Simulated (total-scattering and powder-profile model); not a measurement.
# NiS: G(r) from the crystal structure

NiS, hexagonal, space group P6₃/mmc (No. 194); a = 3.425 Å and c = 5.340 Å. Total scattering of X-rays by this structure would give the G(r) below, computed and cut at Q = 27 Å⁻¹.

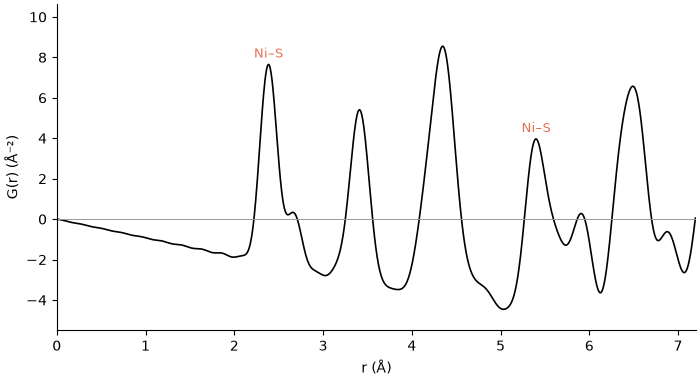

Ni–S pairs make the first peak, at 2.39 Å. In the structure Ni has six S neighbours at 2.39 Å. Ni–Ni pairs at 2.67 Å lie under the same peak or beside it. Next come S–S pairs at 3.32 to 3.42 Å and Ni–Ni pairs at 3.42 Å. With X-rays a pair counts by the product of its electrons: Ni–Ni weighs 3.1 times as much as S–S. Below the first distance there are no pairs, so G(r) falls along −4πρ₀r, here with ρ₀ = 0.074 atoms/Å³; the ripples on that line and between the peaks come from the cut at Q = 27 Å⁻¹.
